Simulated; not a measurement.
# Geometry relaxation of W2B5 (part 1 of 2)

W2B5 (7 atoms in the cell), computed with DFT PBE, scalar-relativistic, plane waves, PAW, no spin polarisation.

The structure derives from an entry of the Crystallography Open Database. Figures and captions count atoms from 1; the log counts them from 0 in places.

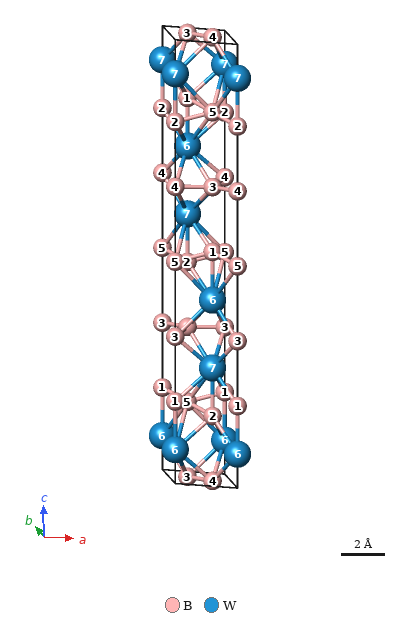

Fig. 1: The starting structure (ball-and-stick view of the cell 3 times as large as that of the calculation, set on its symmetry axes, seen slightly off an axis; atoms are numbered from 1 in the order of the input). An atom can appear more than once, as a periodic image.

The input
```yaml
crystal:
  lattice:
    - [1.5471288471, 0.8932352564, 7.1322989843]
    - [-1.5471288471, 0.8932352564, 7.1322989843]
    - [0.0, -1.7864705127, 7.1322989843]
  atoms:
    - { symbol: B, position: [0.1849148467, 0.1849148467, 0.1849148467] }
    - { symbol: B, position: [0.8150851533, 0.8150851533, 0.8150851533] }
    - { symbol: B, position: [0.331144906, 0.331144906, 0.331144906] }
    - { symbol: B, position: [0.668855094, 0.668855094, 0.668855094] }
    - { symbol: B, position: [0.5, 0.5, 0.5] }
    - { symbol: W, position: [0.0764683195, 0.0764683195, 0.0764683195] }
    - { symbol: W, position: [0.9235316805, 0.9235316805, 0.9235316805] }
basis:
  ecutwfc: 420
kpoints:
  mp_grid: { grid: [15, 15, 15] }
hamiltonian:
  xc: pbe
scf:
  occupations: { method: gaussian, width: 0.1 }
output:
  forces: true
  stress: true
  eigenvalues: true
relax:
  adjacent_minimum: "off"
  f_tol: 0.005
  max_steps: 80
  cell: { stress_tol: 0.05 }
```

Run as:
```bash
dft run input.yaml --threads 4 --pin off --max-ram 10240MiB --backend cpu --events-out ev --progress --plain --runs-dir out
```

The program's output
```
basis.fft_grid_basis auto: the FFT boxes are laid along the combinations [[1, 0, -1], [0, 1, -1], [0, 0, 1]] of the cell's own vectors, 3.094, 3.094 and 7.353 Å long. The dense box has 24×24×50 points. Along the cell's own vectors, as sized, it would have 50×50×50, 4.34 times as many. Of the 12 symmetry operations that the crystal satisfies within crystal.symmetry.tolerance (time reversal apart; of a slab, those that keep its plane) the dense box along the cell's own vectors carries 12, and the one as laid loses 8 of those. basis.fft_grid_basis: typed keeps the cell's own vectors: state it where this run's energies or levels are differenced outside the engine with another run's, or held beside a run that keeps those vectors.
Engine: dft, aarch64-unknown-linux-gnu
Pseudopotentials: kind: paw
Pseudopotential: B, paw, valence charge 3, recommended cutoff 420 eV (normal), B.paw
Pseudopotential: W, paw, valence charge 14, recommended cutoff 420 eV (normal), W.paw
Functional definition: PBE
  parameter kappa = 0.804
  parameter beta = 0.06672455060314922
  exchange = pbe_x(kappa = kappa, mu = beta*pi^2/3)
  correlation = pbe_c(beta = beta)
Crystal: 7 atoms, lattice volume = 59.139 Å³
Basis set: ecut = 420 eV, 1139 PW (Γ), FFT grids on a1−a3, a2−a3, a3, exchange–correlation on 48×48×100 points (8 copies of the dense FFT grid, shifted against one another)
Bands: 29, of which v1, the nominal top of the filled ones, is band 22 counted from 1 (21 counted from 0)
Symmetry: 12 space group operations
Space group: R-3m (ITA 166), of the structure as read, at distance tolerance 3.9e-5 Å
k-points: 344 of 3375
Non-local potential: B, projectors of the file, l = 0: 2, l = 1: 2, l = 2: 1
Non-local potential: W, projectors of the file, l = 0: 3, l = 1: 2, l = 2: 2, l = 3: 1
PAW form: soft (Blöchl's): semilocal exchange-correlation on the pseudo side does not see the compensation charge
PAW one-centre angular grid: B, 110 points (default); XC on 64 Gauss nodes
PAW one-centre angular grid: W, 590 points (default); XC on 64 Gauss nodes
Initial density: superposition of atomic densities (neutral atoms: chi_scale 0, normalization atom), corrected by the library's trained network
Initial wavefunctions: pseudopotential atomic-orbital guess
Functional: x = pbe(κ = 0.804, μ = 0.2195149727645171), c = pbe(β = 0.06672455060314922)
SCF iter   1: F=—  HF=-21547.472394 eV  |F-HF|=—  |Δ(HF+E_count)|=         —  Δρ=5.31e-3  dr2=1.73e-2  ethr=1.77e-3  ⟨swp⟩=5.6  Hψ=44885  notcnv=0
preconditioner: auto → Kerker (q_TF=auto, 2.587 Å⁻¹)  [metal: Δε(μ)=0.001 eV  Ē_g=9.326 eV  σ=0.100 eV  W_gap=0.00  n_scr=16 (ndim 8)  ℏωp=25.1 eV  f_vac=0.000  D(μ)=2.27/eV (n_scr^D=22)]
SCF iter   2: F=—  HF=-21547.472850 eV  |F-HF|=—  |Δ(HF+E_count)|=   4.55e-4  Δρ=3.18e-3  dr2=7.44e-3  ethr=4.03e-5  ⟨swp⟩=1.0  Hψ=12728  notcnv=0
SCF iter   3: F=—  HF=-21547.472894 eV  |F-HF|=—  |Δ(HF+E_count)|=   4.41e-5  Δρ=3.18e-4  dr2=7.96e-5  ethr=1.73e-5  ⟨swp⟩=2.0  Hψ=10840  notcnv=0
SCF iter   4: F=—  HF=-21547.472903 eV  |F-HF|=—  |Δ(HF+E_count)|=   9.51e-6  Δρ=6.27e-5  dr2=7.07e-6  ethr=1.85e-7  ⟨swp⟩=2.0  Hψ=13648  notcnv=0
SCF iter   5: F=—  HF=-21547.472903 eV  |F-HF|=—  |Δ(HF+E_count)|=   7.67e-7  Δρ=2.13e-5  dr2=2.82e-7  ethr=1.64e-8  ⟨swp⟩=2.2  Hψ=12411  notcnv=0
SCF iter   6: F=-21547.472903 eV  HF=-21547.472903 eV  |F-HF|=5.62e-9  |Δ(HF+E_count)|=   7.28e-9  Δρ=3.41e-6  dr2=8.54e-9  ethr=2.33e-10  ⟨swp⟩=9.1  Hψ=42360  notcnv=0
SCF 1 converged in 6 iterations: F = -21547.472903 eV  dr2 = 8.54e-9
  greatest PAW one-centre occupation: 0.999 electrons in one spin orbital (limit 2), on the W atom at site 6 (counted from 0), in its partial waves of l = 0
relax step   1: F+E_penalty+E_count = -21547.47290253 eV  Δ(F+E_penalty+E_count) = +0.000e0 eV  max|allowed force component| = 6.575e-2 eV/Å  Δτ_max = 0.0000 Å  P = +0.174 GPa  Ω = 59.139 Å³  (6 SCF iters, dr2 threshold 1.00e-7 eV, accepted)
Crystal: 7 atoms, lattice volume = 59.156 Å³
Initial density: handed on by an earlier stage of this run
Initial wavefunctions: those handed on with the density
iter 1 solved again at ethr=2.52e-7 eV; its pass at ethr=3.10e-3 eV (dr2=1.09e-4 eV) is discarded
SCF iter   1: F=—  HF=-21547.473282 eV  |F-HF|=—  |Δ(HF+E_count)|=         —  Δρ=3.13e-4  dr2=1.01e-4  ethr=2.52e-7  ⟨swp⟩=2.0  Hψ=41369  notcnv=0
preconditioner: auto → Kerker (q_TF=auto, 2.587 Å⁻¹)  [metal: Δε(μ)=0.006 eV  Ē_g=9.324 eV  σ=0.100 eV  W_gap=0.04  n_scr=16 (ndim 8)  ℏωp=25.1 eV  f_vac=0.000  D(μ)=2.28/eV (n_scr^D=24)]
SCF iter   2: F=—  HF=-21547.473283 eV  |F-HF|=—  |Δ(HF+E_count)|=   7.31e-7  Δρ=1.90e-4  dr2=4.27e-5  ethr=2.34e-7  ⟨swp⟩=1.0  Hψ=9976  notcnv=0
SCF iter   3: F=—  HF=-21547.473271 eV  |F-HF|=—  |Δ(HF+E_count)|=   1.18e-5  Δρ=2.10e-5  dr2=9.75e-7  ethr=9.94e-8  ⟨swp⟩=2.0  Hψ=13950  notcnv=0
iter 4 did not close the SCF: its close was put off for the readings that it lacked (scf_convergence_deferred on its scf_iter line)
SCF iter   4: F=-21547.473271 eV  HF=-21547.473271 eV  |F-HF|=1.34e-8  |Δ(HF+E_count)|=   1.18e-7  Δρ=3.63e-6  dr2=1.67e-8  ethr=2.27e-9  ⟨swp⟩=2.1  Hψ=12129  notcnv=0
iter 5 did not close the SCF: its close was put off for the readings that it lacked (scf_convergence_deferred on its scf_iter line)
SCF iter   5: F=-21547.473271 eV  HF=-21547.473271 eV  |F-HF|=1.06e-10  |Δ(HF+E_count)|=   1.64e-9  Δρ=6.37e-7  dr2=2.10e-10  ethr=3.88e-11  ⟨swp⟩=2.2  Hψ=15393  notcnv=0
SCF iter   6: F=-21547.473271 eV  HF=-21547.473271 eV  |F-HF|=3.64e-12  |Δ(HF+E_count)|=  1.09e-11  Δρ=1.34e-7  dr2=8.00e-12  ethr=1.00e-12  ⟨swp⟩=1.7  Hψ=26298  notcnv=0
SCF 2 converged in 6 iterations: F = -21547.473271 eV  dr2 = 8.00e-12
relax step   2: F+E_penalty+E_count = -21547.47327059 eV  Δ(F+E_penalty+E_count) = -3.681e-4 eV  max|allowed force component| = 4.996e-2 eV/Å  Δτ_max = 0.0021 Å  P = +0.092 GPa  Ω = 59.156 Å³  energy of the carried Pulay correction = -2.653e-5 eV  (6 SCF iters, dr2 threshold 2.70e-7 eV, accepted)
Crystal: 7 atoms, lattice volume = 59.114 Å³
iter 1 solved again at ethr=1.47e-6 eV; its pass at ethr=3.10e-3 eV (dr2=6.30e-4 eV) is discarded
SCF iter   1: F=—  HF=-21547.473818 eV  |F-HF|=—  |Δ(HF+E_count)|=         —  Δρ=8.91e-4  dr2=6.03e-4  ethr=1.47e-6  ⟨swp⟩=2.0  Hψ=42580  notcnv=0
preconditioner: auto → Kerker (q_TF=auto, 2.587 Å⁻¹)  [metal: Δε(μ)=0.008 eV  Ē_g=9.327 eV  σ=0.100 eV  W_gap=0.05  n_scr=16 (ndim 8)  ℏωp=25.1 eV  f_vac=0.000  D(μ)=2.25/eV (n_scr^D=22)]
SCF iter   2: F=—  HF=-21547.473700 eV  |F-HF|=—  |Δ(HF+E_count)|=   1.18e-4  Δρ=5.35e-4  dr2=2.41e-4  ethr=1.40e-6  ⟨swp⟩=1.0  Hψ=9976  notcnv=0
SCF iter   3: F=—  HF=-21547.473621 eV  |F-HF|=—  |Δ(HF+E_count)|=   7.97e-5  Δρ=5.06e-5  dr2=4.70e-6  ethr=5.61e-7  ⟨swp⟩=2.0  Hψ=14485  notcnv=0
SCF iter   4: F=—  HF=-21547.473638 eV  |F-HF|=—  |Δ(HF+E_count)|=   1.70e-5  Δρ=9.82e-6  dr2=1.52e-7  ethr=1.09e-8  ⟨swp⟩=2.0  Hψ=11686  notcnv=0
iter 5 did not close the SCF: its close was put off for the readings that it lacked (scf_convergence_deferred on its scf_iter line)
SCF iter   5: F=-21547.473638 eV  HF=-21547.473638 eV  |F-HF|=4.73e-10  |Δ(HF+E_count)|=   1.33e-8  Δρ=1.77e-6  dr2=1.34e-9  ethr=3.54e-10  ⟨swp⟩=2.0  Hψ=13651  notcnv=0
SCF iter   6: F=-21547.473638 eV  HF=-21547.473638 eV  |F-HF|=1.09e-11  |Δ(HF+E_count)|=  3.24e-10  Δρ=3.59e-7  dr2=6.69e-11  ethr=3.11e-12  ⟨swp⟩=2.1  Hψ=33367  notcnv=0
SCF 3 converged in 6 iterations: F = -21547.473638 eV  dr2 = 6.69e-11
relax step   3: F+E_penalty+E_count = -21547.47363775 eV  Δ(F+E_penalty+E_count) = -3.672e-4 eV  max|allowed force component| = 1.422e-2 eV/Å  Δτ_max = 0.0062 Å  P = +0.345 GPa  Ω = 59.114 Å³  energy of the carried Pulay correction = +3.787e-5 eV  (6 SCF iters, dr2 threshold 1.56e-7 eV, accepted)
Crystal: 7 atoms, lattice volume = 59.271 Å³
Basis set: ecut = 420 eV, 1157 PW (Γ), FFT grids on a1−a3, a2−a3, a3, exchange–correlation on 48×48×100 points (8 copies of the dense FFT grid, shifted against one another)
iter 1 solved again at ethr=7.75e-7 eV; its pass at ethr=3.10e-3 eV (dr2=3.33e-4 eV) is discarded
SCF iter   1: F=—  HF=-21547.473395 eV  |F-HF|=—  |Δ(HF+E_count)|=         —  Δρ=4.73e-4  dr2=3.37e-4  ethr=7.75e-7  ⟨swp⟩=2.0  Hψ=47885  notcnv=0
preconditioner: auto → Kerker (q_TF=auto, 2.586 Å⁻¹)  [metal: Δε(μ)=0.004 eV  Ē_g=9.302 eV  σ=0.100 eV  W_gap=0.02  n_scr=16 (ndim 8)  ℏωp=25.1 eV  f_vac=0.000  D(μ)=2.26/eV (n_scr^D=22)]
SCF iter   2: F=—  HF=-21547.473367 eV  |F-HF|=—  |Δ(HF+E_count)|=   2.79e-5  Δρ=2.51e-4  dr2=9.57e-5  ethr=7.75e-7  ⟨swp⟩=1.0  Hψ=9976  notcnv=0
SCF iter   3: F=—  HF=-21547.473346 eV  |F-HF|=—  |Δ(HF+E_count)|=   2.18e-5  Δρ=3.77e-5  dr2=1.76e-6  ethr=2.23e-7  ⟨swp⟩=2.2  Hψ=12247  notcnv=0
iter 4 did not close the SCF: its close was put off for the readings that it lacked (scf_convergence_deferred on its scf_iter line)
SCF iter   4: F=-21547.473345 eV  HF=-21547.473345 eV  |F-HF|=8.15e-8  |Δ(HF+E_count)|=   6.48e-7  Δρ=8.17e-6  dr2=9.69e-8  ethr=4.09e-9  ⟨swp⟩=2.0  Hψ=13346  notcnv=0
iter 5 did not close the SCF: its close was put off for the readings that it lacked (scf_convergence_deferred on its scf_iter line)
SCF iter   5: F=-21547.473345 eV  HF=-21547.473345 eV  |F-HF|=2.38e-9  |Δ(HF+E_count)|=   1.34e-8  Δρ=1.21e-6  dr2=2.81e-9  ethr=2.25e-10  ⟨swp⟩=2.2  Hψ=12340  notcnv=0
SCF iter   6: F=-21547.473345 eV  HF=-21547.473345 eV  |F-HF|=6.91e-11  |Δ(HF+E_count)|=  4.22e-10  Δρ=2.37e-7  dr2=8.73e-11  ethr=6.54e-12  ⟨swp⟩=2.0  Hψ=28645  notcnv=0
SCF 4 converged in 6 iterations: F = -21547.473345 eV  dr2 = 8.73e-11
relax step   4: F+E_penalty+E_count = -21547.47334493 eV  Δ(F+E_penalty+E_count) = +2.928e-4 eV  max|allowed force component| = 9.977e-3 eV/Å  Δτ_max = 0.0010 Å  P = -0.482 GPa  Ω = 59.271 Å³  energy of the carried Pulay correction = -2.002e-4 eV  (6 SCF iters, dr2 threshold 5.86e-7 eV, rejected (line search))
Crystal: 7 atoms, lattice volume = 59.179 Å³
iter 1 solved again at ethr=4.33e-7 eV; its pass at ethr=3.10e-3 eV (dr2=1.86e-4 eV) is discarded
SCF iter   1: F=—  HF=-21547.473666 eV  |F-HF|=—  |Δ(HF+E_count)|=         —  Δρ=3.47e-4  dr2=1.86e-4  ethr=4.33e-7  ⟨swp⟩=2.5  Hψ=47513  notcnv=0
preconditioner: auto → Kerker (q_TF=auto, 2.587 Å⁻¹)  [metal: Δε(μ)=0.000 eV  Ē_g=9.321 eV  σ=0.100 eV  W_gap=0.00  n_scr=16 (ndim 8)  ℏωp=25.1 eV  f_vac=0.000  D(μ)=2.26/eV (n_scr^D=22)]
SCF iter   2: F=—  HF=-21547.473644 eV  |F-HF|=—  |Δ(HF+E_count)|=   2.16e-5  Δρ=1.89e-4  dr2=5.47e-5  ethr=4.32e-7  ⟨swp⟩=1.0  Hψ=9976  notcnv=0
SCF iter   3: F=—  HF=-21547.473648 eV  |F-HF|=—  |Δ(HF+E_count)|=   4.34e-6  Δρ=2.60e-5  dr2=8.53e-7  ethr=1.27e-7  ⟨swp⟩=2.4  Hψ=13192  notcnv=0
SCF iter   4: F=—  HF=-21547.473644 eV  |F-HF|=—  |Δ(HF+E_count)|=   4.32e-6  Δρ=5.72e-6  dr2=5.72e-8  ethr=1.98e-9  ⟨swp⟩=2.0  Hψ=13915  notcnv=0
SCF iter   5: F=—  HF=-21547.473644 eV  |F-HF|=—  |Δ(HF+E_count)|=   6.85e-9  Δρ=7.53e-7  dr2=1.18e-9  ethr=1.33e-10  ⟨swp⟩=2.0  Hψ=11549  notcnv=0
SCF iter   6: F=-21547.473644 eV  HF=-21547.473644 eV  |F-HF|=7.28e-12  |Δ(HF+E_count)|=  1.09e-10  Δρ=1.57e-7  dr2=2.57e-11  ethr=1.00e-12  ⟨swp⟩=5.8  Hψ=41872  notcnv=0
SCF 5 converged in 6 iterations: F = -21547.473644 eV  dr2 = 2.57e-11
relax step   5: F+E_penalty+E_count = -21547.47364415 eV  Δ(F+E_penalty+E_count) = -6.405e-6 eV  max|allowed force component| = 7.516e-5 eV/Å  Δτ_max = 0.0012 Å  P = +0.001 GPa  Ω = 59.179 Å³  energy of the carried Pulay correction = -6.031e-5 eV  (6 SCF iters, accepted)
Initial wavefunctions: pseudopotential atomic-orbital guess (no wavefunctions were taken with the density)
iter 1 solved again at ethr=2.88e-8 eV; its pass at ethr=3.10e-3 eV (dr2=1.24e-5 eV) is discarded
SCF iter   1: F=—  HF=-21547.473699 eV  |F-HF|=—  |Δ(HF+E_count)|=         —  Δρ=9.81e-6  dr2=1.55e-9  ethr=2.88e-8  ⟨swp⟩=3.3  Hψ=71847  notcnv=0
preconditioner: auto → Kerker (q_TF=auto, 2.587 Å⁻¹)  [metal: Δε(μ)=0.002 eV  Ē_g=9.318 eV  σ=0.100 eV  W_gap=0.01  n_scr=16 (ndim 8)  ℏωp=25.1 eV  f_vac=0.000  D(μ)=2.26/eV (n_scr^D=22)]
SCF iter   2: F=—  HF=-21547.473717 eV  |F-HF|=—  |Δ(HF+E_count)|=   1.81e-5  Δρ=5.04e-6  dr2=4.73e-10  ethr=3.61e-12  ⟨swp⟩=3.5  Hψ=22300  notcnv=0
iter 3 did not close the SCF: its close was put off for the readings that it lacked (scf_convergence_deferred on its scf_iter line)
SCF iter   3: F=-21547.473717 eV  HF=-21547.473717 eV  |F-HF|=7.28e-12  |Δ(HF+E_count)|=   1.93e-8  Δρ=1.91e-7  dr2=1.65e-11  ethr=1.10e-12  ⟨swp⟩=2.0  Hψ=17459  notcnv=0
iter 4 did not close the SCF: its close was put off for the readings that it lacked (scf_convergence_deferred on its scf_iter line)
SCF iter   4: F=-21547.473717 eV  HF=-21547.473717 eV  |F-HF|=3.64e-12  |Δ(HF+E_count)|=  1.46e-11  Δρ=7.85e-8  dr2=3.33e-12  ethr=1.00e-12  ⟨swp⟩=1.0  Hψ=9976  notcnv=0
iter 5 did not close the SCF: its close was put off for the readings that it lacked (scf_convergence_deferred on its scf_iter line)
SCF iter   5: F=-21547.473717 eV  HF=-21547.473717 eV  |F-HF|=7.28e-12  |Δ(HF+E_count)|=  1.09e-11  Δρ=5.92e-9  dr2=4.86e-14  ethr=1.00e-12  ⟨swp⟩=1.0  Hψ=9976  notcnv=0
iter 6 did not close the SCF: its close was put off for the readings that it lacked (scf_convergence_deferred on its scf_iter line)
SCF iter   6: F=-21547.473717 eV  HF=-21547.473717 eV  |F-HF|=3.64e-12  |Δ(HF+E_count)|=    0.00e0  Δρ=2.73e-9  dr2=2.75e-15  ethr=1.00e-12  ⟨swp⟩=1.0  Hψ=9976  notcnv=0
SCF iter   7: F=-21547.473717 eV  HF=-21547.473717 eV  |F-HF|=7.28e-12  |Δ(HF+E_count)|=    0.00e0  Δρ=1.27e-9  dr2=6.34e-16  ethr=1.00e-12  ⟨swp⟩=1.8  Hψ=25380  notcnv=0
SCF 6 converged in 7 iterations: F = -21547.473717 eV  dr2 = 6.34e-16
relax step   6: F+E_penalty+E_count = -21547.47371696 eV  Δ(F+E_penalty+E_count) = -7.281e-5 eV  max|allowed force component| = 7.942e-5 eV/Å  Δτ_max = 0.0000 Å  P = +0.001 GPa  Ω = 59.179 Å³  stress off target by 4.28e-3 GPa  SCF on the basis re-selected at this cell (its energy is not comparable with the rows above)  (7 SCF iters)
```

Run time: the PBE cell relaxation behind this (7 atoms in its input) took 38 s (wall time) on 4 threads of Arm Neoverse V2, with a peak memory of 0.74 GiB. The host was shared with other jobs. The program was a development build.
